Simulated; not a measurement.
**C20S: geometry relaxation (part 1 of 3)**

- system: C20S (slab, 21 atoms in the cell)
- method: DFT PBE, scalar-relativistic, plane waves, PAW, PAW set soft_1, spin-polarised

The structure derives from an entry of the Crystallography Open Database. The input holds or restrains some coordinates. Forces given for the steps count only the free coordinates. Figures and captions count atoms from 1; the log counts them from 0 in places.

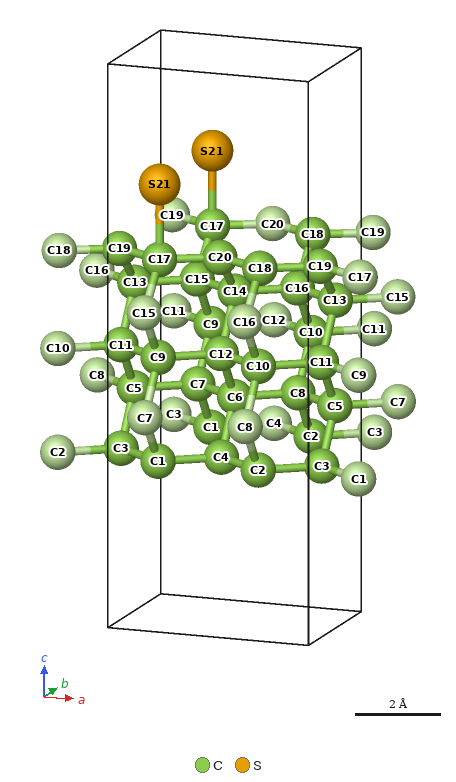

**Figure 1.** The structure as given in the input (ball-and-stick view of the cell of the calculation, with the vacuum cut short, seen slightly off an axis; neighbours outside the cell are drawn fainter; atoms are numbered from 1 in the order of the input). An atom can appear more than once, as a periodic image. Near neighbours in the periodic cell (some may lie outside the picture): C has 3 C at 1.44 to 1.55 Å; C has 4 C at 1.48 to 1.60 Å; C has 3 C at 1.44 to 1.48 Å and 1 S at 1.82 Å; S has 1 C at 1.82 Å.

**The input**
```yaml
crystal:
  lattice:
    - [5.0509324483, 0.0, 0.0]
    - [0.0, 3.5715485855, 0.0]
    - [0.0, 0.0, 20.3790412018]
  atoms:
    - { symbol: C, position: [0.25, 0.0, 0.196280088] }
    - { symbol: C, position: [0.75, 0.0, 0.196280088] }
    - { symbol: C, position: [0.0, 0.25, 0.196280088] }
    - { symbol: C, position: [0.5, 0.25, 0.196280088] }
    - { symbol: C, position: [0.0, 0.5, 0.2582424296] }
    - { symbol: C, position: [0.5, 0.5, 0.2582424296] }
    - { symbol: C, position: [0.25, 0.75, 0.2582424296] }
    - { symbol: C, position: [0.75, 0.75, 0.2582424296] }
    - { symbol: C, position: [0.25, 0.0024640191, 0.3199149149] }
    - { symbol: C, position: [0.75, 0.0024640191, 0.3199149149] }
    - { symbol: C, position: [0.0, 0.2475359809, 0.3199149149] }
    - { symbol: C, position: [0.5, 0.2475359809, 0.3199149149] }
    - { symbol: C, position: [0.0, 0.5097084318, 0.3835991958] }
    - { symbol: C, position: [0.5, 0.5097084318, 0.3835991958] }
    - { symbol: C, position: [0.25, 0.7402915682, 0.3835991958] }
    - { symbol: C, position: [0.75, 0.7402915682, 0.3835991958] }
    - { symbol: C, position: [0.25, 0.0294931921, 0.4356947471] }
    - { symbol: C, position: [0.75, 0.0294931921, 0.4356947471] }
    - { symbol: C, position: [0.0, 0.2205068079, 0.4356947471] }
    - { symbol: C, position: [0.5, 0.2205068079, 0.4356947471] }
    - { symbol: S, position: [0.25, 0.0294931921, 0.5250021871], spin: 2.0 }
basis:
  ecutwfc: 420
kpoints:
  mp_grid: { grid: [5, 8, 1] }
hamiltonian:
  xc: pbe
  pseudopotentials: { kind: paw, paw: { folder: soft_1 } }
scf:
  occupations: { method: gaussian, width: 0.05 }
output:
  forces: true
  eigenvalues: true
  populations: true
  write_density: true
  write_potential: true
  elf: true
  volumetric_format: npy
magnetization:
  spin_polarized: true
relax:
  adjacent_minimum: "off"
  f_tol: 0.025
  max_steps: 16
  constraints:
    - { sites: [0, 1, 2, 3, 4, 5, 6, 7, 8, 9, 10, 11, 12, 13, 14, 15, 16, 17, 18, 19] }
    - { sites: [20], fix: xy }
efield:
  axis: 3
  dipole_correction: true
  ramp_width: 0.04
```

Launched with:
```bash
dft run input.yaml --threads 2 --pin off --max-ram 6144MiB --backend cpu --events-out ev --progress --plain --runs-dir out
```

**What the program printed**
```
Engine: dft, x86_64-unknown-linux-gnu
Pseudopotentials: kind: paw
Pseudopotential: C, paw, valence charge 4, recommended cutoff 420 eV (normal), [file]
Pseudopotential: S, paw, valence charge 6, recommended cutoff 420 eV (normal), [file]
Functional definition: PBE
  parameter kappa = 0.804
  parameter beta = 0.06672455060314922
  exchange = pbe_x(kappa = kappa, mu = beta*pi^2/3)
  correlation = pbe_c(beta = beta)
Crystal: 21 atoms, lattice volume = 367.631 Å³
Basis set: ecut = 420 eV, 7175 PW (Γ), exchange–correlation on 72×48×288 points (8 copies of the dense FFT grid, shifted against one another)
Bands: 65, of which v1, the nominal top of the filled ones, is band 43 counted from 1 (42 counted from 0)
Symmetry: 2 space group operations
k-points: 15 of 40 (time reversal used)
Non-local potential: C, projectors of the file, l = 0: 2, l = 1: 2, l = 2: 1
Non-local potential: S, projectors of the file, l = 0: 2, l = 1: 2, l = 2: 1
PAW form: soft (Blöchl's): semilocal exchange-correlation on the pseudo side does not see the compensation charge
PAW one-centre angular grid: C, 110 points (default); XC on 64 Gauss nodes
PAW one-centre angular grid: S, 110 points (default); XC on 64 Gauss nodes
Initial density: superposition of atomic densities (neutral atoms: chi_scale 0, normalization atom)
Starting moments: Σ|m| = 2 μB on 1 of 21 sites
Initial wavefunctions: pseudopotential atomic-orbital guess
Functional: x = pbe(κ = 0.804, μ = 0.2195149727645171), c = pbe(β = 0.06672455060314922)
SCF iter   1: F=—  HF=-5911.997884 eV  |F-HF|=—  |Δ(HF+E_count)|=         —  Δρ=4.55e-2 (↑4.55e-2 ↓4.00e-2)  dr2=5.33e1  dr2_m=3.62e-1  M=0.712 μB ∫|m|=1.121 μB  β_m=0.30  ethr=3.10e-3  p=-0.000 e·Å  D=-3.89e-8 V/Å  ΔV_dip=0.00 eV  dr2_dipole=1.38e1  V_vac-E_F(+/−)=7.91/7.91 eV  ⟨swp⟩=8.5  Hψ=11630  notcnv=0  defer=262
efield: sawtooth ramp at fractional position 0.8406 (placed from the atoms, in the widest stretch of the axis that holds none; the zero of the levels goes with the place), width 0.0400; the density the first Hamiltonian is built on has a dipole p = -0.000 e·Å; the dipole correction subtracts the counter field D = -3.89e-8 V/Å, which shifts the + side's vacuum level by +0.00 eV against the − side's; the planar-averaged density in the ramp window peaks in size at 2.7e-7 e/Å³
preconditioner: auto → Resta (q_TF=auto, 2.142 Å⁻¹)  ε∞=2.3  [insulator: Δε(μ)=0.063 eV  Ē_g=15.546 eV  σ=0.050 eV  W_gap=0.62  n_scr=48 (ndim 8)  ℏωp=18.0 eV  f_vac=0.539  D(μ)=3.04/eV (n_scr^D=6)  ε∞_Penn≈2.3  vacuum switching on, ρ_ref=1.8e-2 e/Å³]
spin=Collinear: Resta preconditioning applied to the charge; magnetization (m = ρ↑ − ρ↓) channel mixes plain (no charge-response kernel on spin).
SCF iter   2: F=—  HF=-5926.718167 eV  |F-HF|=—  |Δ(HF+E_count)|=    1.47e1  Δρ=5.09e-2 (↑4.41e-2 ↓5.09e-2)  dr2=4.45e2  dr2_m=3.77e-1  M=0.687 μB ∫|m|=0.784 μB  β_m=0.30  ethr=3.10e-3  p=1.062 e·Å  D=5.23e-1 V/Å  ΔV_dip=-10.66 eV  dr2_dipole=2.51e2  V_vac-E_F(+/−)=0.27/10.93 eV  ⟨swp⟩=9.6  Hψ=6657  notcnv=0  defer=490  κ⁻¹=1.0e0(r=1)
preconditioner: auto → LDOS  [metal: Δε(μ)=0.041 eV  Ē_g=15.289 eV  σ=0.050 eV  W_gap=0.44  n_scr=48 (ndim 8)  ℏωp=18.0 eV  f_vac=0.541  D(μ)=3.84/eV (n_scr^D=14)]
spin=Collinear: LDOS preconditioning applied to the charge; magnetization (m = ρ↑ − ρ↓) channel mixes plain (no charge-response kernel on spin).
SCF iter   3: F=—  HF=-5906.089026 eV  |F-HF|=—  |Δ(HF+E_count)|=    2.06e1  Δρ=2.53e-2 (↑2.45e-2 ↓2.53e-2)  dr2=7.15e0  dr2_m=1.54e-1  M=0.110 μB ∫|m|=0.594 μB  β_m=0.30  ethr=3.10e-3  p=0.055 e·Å  D=2.71e-2 V/Å  ΔV_dip=-0.55 eV  dr2_dipole=3.90e-2  V_vac-E_F(+/−)=6.60/7.15 eV  ⟨swp⟩=5.1  Hψ=3867  notcnv=0  defer=518  κ⁻¹=3.0e-3(r=2)
SCF iter   4: F=—  HF=-5904.498197 eV  |F-HF|=—  |Δ(HF+E_count)|=    1.59e0  Δρ=1.23e-2 (↑1.23e-2 ↓1.21e-2)  dr2=1.72e0  dr2_m=7.60e-2  M=0.257 μB ∫|m|=0.594 μB  β_m=0.30  ethr=3.10e-3  p=0.047 e·Å  D=2.31e-2 V/Å  ΔV_dip=-0.47 eV  dr2_dipole=2.95e-1  V_vac-E_F(+/−)=5.91/6.38 eV  ⟨swp⟩=4.5  Hψ=3708  notcnv=0  defer=511  κ⁻¹=8.1e-4(r=3)
SCF iter   5: F=—  HF=-5904.252030 eV  |F-HF|=—  |Δ(HF+E_count)|=   2.46e-1  Δρ=6.52e-3 (↑5.01e-3 ↓6.52e-3)  dr2=2.90e-1  dr2_m=5.47e-2  M=0.163 μB ∫|m|=0.495 μB  β_m=0.30  ethr=2.00e-3  p=0.093 e·Å  D=4.57e-2 V/Å  ΔV_dip=-0.93 eV  dr2_dipole=2.68e-2  V_vac-E_F(+/−)=5.17/6.10 eV  ⟨swp⟩=3.9  Hψ=3046  notcnv=0  defer=514  κ⁻¹=4.7e-5(r=4)
SCF iter   6: F=—  HF=-5904.274938 eV  |F-HF|=—  |Δ(HF+E_count)|=   2.29e-2  Δρ=3.68e-3 (↑3.24e-3 ↓3.68e-3)  dr2=4.23e-2  dr2_m=3.27e-2  M=0.152 μB ∫|m|=0.524 μB  β_m=0.30  ethr=3.37e-4  p=0.111 e·Å  D=5.49e-2 V/Å  ΔV_dip=-1.12 eV  dr2_dipole=1.08e-2  V_vac-E_F(+/−)=5.04/6.16 eV  ⟨swp⟩=3.1  Hψ=2483  notcnv=0  defer=506  κ⁻¹=1.3e-5(r=5)
SCF iter   7: F=—  HF=-5904.297051 eV  |F-HF|=—  |Δ(HF+E_count)|=   2.21e-2  Δρ=2.72e-3 (↑2.72e-3 ↓2.56e-3)  dr2=4.75e-3  dr2_m=2.22e-2  M=0.152 μB ∫|m|=0.576 μB  β_m=0.47  ethr=4.92e-5  p=0.111 e·Å  D=5.48e-2 V/Å  ΔV_dip=-1.12 eV  dr2_dipole=1.35e-7  V_vac-E_F(+/−)=5.02/6.14 eV  ⟨swp⟩=2.1  Hψ=2704  notcnv=0  defer=506
Mixer restart at iter 7: flushing history
spin-set hold released at iteration 7 (site moments contracting): the magnetisation degrees of freedom join the quasi-Newton model from the next iteration; the mixer history was flushed
SCF iter   8: F=—  HF=-5904.318540 eV  |F-HF|=—  |Δ(HF+E_count)|=   2.15e-2  Δρ=2.35e-3 (↑2.34e-3 ↓2.35e-3)  dr2=2.52e-3  dr2_m=1.79e-2  M=0.135 μB ∫|m|=0.679 μB  β_m=0.65  ethr=5.52e-6  p=0.109 e·Å  D=5.36e-2 V/Å  ΔV_dip=-1.09 eV  dr2_dipole=2.90e-4  V_vac-E_F(+/−)=5.04/6.13 eV  ⟨swp⟩=2.2  Hψ=2899  notcnv=0  defer=506
density mixer auto → msr1: a metal under ldos (density of states about μ 0.88 of a free-electron gas's, 48 screened modes)
SCF iter   9: F=—  HF=-5904.350462 eV  |F-HF|=—  |Δ(HF+E_count)|=   3.19e-2  Δρ=3.05e-3 (↑2.54e-3 ↓3.05e-3)  dr2=1.93e-3  dr2_m=2.61e-2  M=0.129 μB ∫|m|=0.947 μB  β_m=0.61  ethr=2.93e-6  p=0.104 e·Å  D=5.11e-2 V/Å  ΔV_dip=-1.04 eV  dr2_dipole=6.21e-8  V_vac-E_F(+/−)=5.08/6.12 eV  ⟨swp⟩=3.7  Hψ=3820  notcnv=0  defer=506
SCF iter  10: F=-5904.450715 eV  HF=-5904.438483 eV  |F-HF|=1.22e-2  |Δ(HF+E_count)|=   8.80e-2  Δρ=4.01e-3 (↑3.88e-3 ↓4.01e-3)  dr2=3.23e-2  dr2_m=5.18e-2  M=0.022 μB ∫|m|=1.497 μB  β_m=0.41  ethr=2.25e-6  p=0.102 e·Å  D=5.01e-2 V/Å  ΔV_dip=-1.02 eV  dr2_dipole=1.72e-2  V_vac-E_F(+/−)=5.04/6.06 eV  ⟨swp⟩=3.5  Hψ=4164  notcnv=0  defer=506  recentre
SCF iter  11: F=-5904.461160 eV  HF=-5904.439030 eV  |F-HF|=2.21e-2  |Δ(HF+E_count)|=   5.46e-4  Δρ=4.02e-3 (↑4.02e-3 ↓3.83e-3)  dr2=2.54e-2  dr2_m=5.14e-2  M=0.020 μB ∫|m|=1.506 μB  β_m=0.29  ethr=2.25e-6  p=0.101 e·Å  D=4.98e-2 V/Å  ΔV_dip=-1.01 eV  dr2_dipole=1.36e-2  V_vac-E_F(+/−)=5.04/6.06 eV  ⟨swp⟩=1.2  Hψ=1813  notcnv=0  defer=506
SCF iter  12: F=-5904.430545 eV  HF=-5904.539439 eV  |F-HF|=1.09e-1  |Δ(HF+E_count)|=   1.00e-1  Δρ=4.02e-3 (↑3.74e-3 ↓4.02e-3)  dr2=1.12e-1  dr2_m=4.89e-2  M=0.000 μB ∫|m|=1.911 μB  β_m=0.96  ethr=2.25e-6  p=0.098 e·Å  D=4.80e-2 V/Å  ΔV_dip=-0.98 eV  dr2_dipole=5.99e-2  V_vac-E_F(+/−)=5.00/5.98 eV  ⟨swp⟩=3.4  Hψ=3894  notcnv=0  defer=506  recentre
SCF iter  13: F=-5904.553217 eV  HF=-5904.501878 eV  |F-HF|=5.13e-2  |Δ(HF+E_count)|=   3.76e-2  Δρ=4.02e-3 (↑3.51e-3 ↓4.02e-3)  dr2=4.72e-3  dr2_m=4.74e-2  M=0.031 μB ∫|m|=1.803 μB  β_m=0.57  ethr=2.25e-6  p=0.082 e·Å  D=4.04e-2 V/Å  ΔV_dip=-0.82 eV  dr2_dipole=5.61e-4  V_vac-E_F(+/−)=5.06/5.88 eV  ⟨swp⟩=3.2  Hψ=3683  notcnv=0  defer=507
SCF iter  14: F=-5904.605791 eV  HF=-5904.628585 eV  |F-HF|=2.28e-2  |Δ(HF+E_count)|=   1.27e-1  Δρ=2.87e-3 (↑2.64e-3 ↓2.87e-3)  dr2=3.69e-2  dr2_m=2.49e-2  M=-0.000 μB ∫|m|=2.316 μB  β_m=0.35  ethr=2.25e-6  p=0.069 e·Å  D=3.38e-2 V/Å  ΔV_dip=-0.69 eV  dr2_dipole=1.85e-2  V_vac-E_F(+/−)=5.00/5.69 eV  ⟨swp⟩=4.1  Hψ=4474  notcnv=0  defer=507
SCF iter  15: F=-5904.672164 eV  HF=-5904.656444 eV  |F-HF|=1.57e-2  |Δ(HF+E_count)|=   2.79e-2  Δρ=2.25e-3 (↑2.05e-3 ↓2.25e-3)  dr2=5.06e-3  dr2_m=1.50e-2  M=-0.000 μB ∫|m|=3.013 μB  β_m=0.85  ethr=2.25e-6  p=0.019 e·Å  D=9.29e-3 V/Å  ΔV_dip=-0.19 eV  dr2_dipole=1.30e-4  V_vac-E_F(+/−)=4.92/5.11 eV  ⟨swp⟩=4.7  Hψ=6040  notcnv=0  defer=518
SCF iter  16: F=-5904.684032 eV  HF=-5904.688044 eV  |F-HF|=4.01e-3  |Δ(HF+E_count)|=   3.16e-2  Δρ=7.18e-4 (↑7.18e-4 ↓6.42e-4)  dr2=4.57e-3  dr2_m=1.38e-3  M=-0.000 μB ∫|m|=2.685 μB  β_m=0.90  ethr=2.25e-6  p=0.035 e·Å  D=1.72e-2 V/Å  ΔV_dip=-0.35 eV  dr2_dipole=1.47e-3  V_vac-E_F(+/−)=4.99/5.34 eV  ⟨swp⟩=4.1  Hψ=4794  notcnv=0  defer=521
SCF iter  17: F=-5904.681990 eV  HF=-5904.677601 eV  |F-HF|=4.39e-3  |Δ(HF+E_count)|=   1.04e-2  Δρ=1.31e-3 (↑1.15e-3 ↓1.31e-3)  dr2=1.68e-3  dr2_m=5.00e-3  M=-0.000 μB ∫|m|=2.560 μB  β_m=0.95  ethr=2.25e-6  p=0.041 e·Å  D=2.01e-2 V/Å  ΔV_dip=-0.41 eV  dr2_dipole=7.20e-4  V_vac-E_F(+/−)=5.01/5.41 eV  ⟨swp⟩=3.4  Hψ=3864  notcnv=0  defer=519
SCF iter  18: F=-5904.688619 eV  HF=-5904.686992 eV  |F-HF|=1.63e-3  |Δ(HF+E_count)|=   9.39e-3  Δρ=6.66e-4 (↑6.66e-4 ↓6.61e-4)  dr2=3.38e-4  dr2_m=1.45e-3  M=-0.000 μB ∫|m|=2.816 μB  β_m=0.84  ethr=1.95e-6  p=0.022 e·Å  D=1.09e-2 V/Å  ΔV_dip=-0.22 eV  dr2_dipole=6.24e-6  V_vac-E_F(+/−)=4.98/5.20 eV  ⟨swp⟩=3.5  Hψ=4187  notcnv=0  defer=519
SCF iter  19: F=-5904.690483 eV  HF=-5904.690573 eV  |F-HF|=9.06e-5  |Δ(HF+E_count)|=   3.58e-3  Δρ=9.18e-5 (↑8.78e-5 ↓9.18e-5)  dr2=9.28e-5  dr2_m=2.12e-5  M=-0.000 μB ∫|m|=2.732 μB  β_m=0.86  ethr=3.93e-7  p=0.027 e·Å  D=1.34e-2 V/Å  ΔV_dip=-0.27 eV  dr2_dipole=3.33e-5  V_vac-E_F(+/−)=4.99/5.26 eV  ⟨swp⟩=3.0  Hψ=4695  notcnv=0  defer=519
SCF iter  20: F=-5904.690351 eV  HF=-5904.690242 eV  |F-HF|=1.08e-4  |Δ(HF+E_count)|=   3.31e-4  Δρ=2.49e-4 (↑1.85e-4 ↓2.49e-4)  dr2=9.34e-5  dr2_m=1.54e-4  M=-0.000 μB ∫|m|=2.695 μB  β_m=0.79  ethr=1.08e-7  p=0.029 e·Å  D=1.42e-2 V/Å  ΔV_dip=-0.29 eV  dr2_dipole=2.07e-5  V_vac-E_F(+/−)=5.00/5.28 eV  ⟨swp⟩=3.0  Hψ=3744  notcnv=0  defer=519
SCF iter  21: F=-5904.690596 eV  HF=-5904.690597 eV  |F-HF|=4.32e-7  |Δ(HF+E_count)|=   3.54e-4  Δρ=5.04e-5 (↑4.39e-5 ↓5.04e-5)  dr2=8.55e-6  dr2_m=7.01e-6  M=-0.000 μB ∫|m|=2.715 μB  β_m=0.75  ethr=1.82e-8  p=0.027 e·Å  D=1.35e-2 V/Å  ΔV_dip=-0.27 eV  dr2_dipole=3.08e-6  V_vac-E_F(+/−)=4.99/5.27 eV  ⟨swp⟩=37.4  Hψ=31036  notcnv=0
SCF iter  22: F=-5904.690613 eV  HF=-5904.690614 eV  |F-HF|=1.27e-7  |Δ(HF+E_count)|=   1.69e-5  Δρ=7.58e-6 (↑7.56e-6 ↓7.58e-6)  dr2=5.17e-7  dr2_m=1.31e-7  M=-0.000 μB ∫|m|=2.719 μB  ethr=9.95e-9  p=0.027 e·Å  D=1.32e-2 V/Å  ΔV_dip=-0.27 eV  dr2_dipole=1.67e-8  V_vac-E_F(+/−)=4.99/5.26 eV  ⟨swp⟩=20.4  Hψ=20823  notcnv=0
at 4 of the mixer's solves, the last at iteration 13, it left a direction of its history that read negative out of its fit and stepped the other way along it
SCF 1 converged in 22 iterations: F = -5904.690613 eV  dr2 = 5.17e-7
  greatest PAW one-centre occupation: 0.876 electrons in one spin orbital (limit 2), on the S atom at site 20 (counted from 0), in its partial waves of l = 0
```

Run time: the PBE relaxation behind this (21 atoms in its input) took 83 s on 2 threads of Intel Xeon 6975P-C (Granite Rapids), with a peak memory of 1 GiB. The host was shared, so the time is rough. The program was a development build.
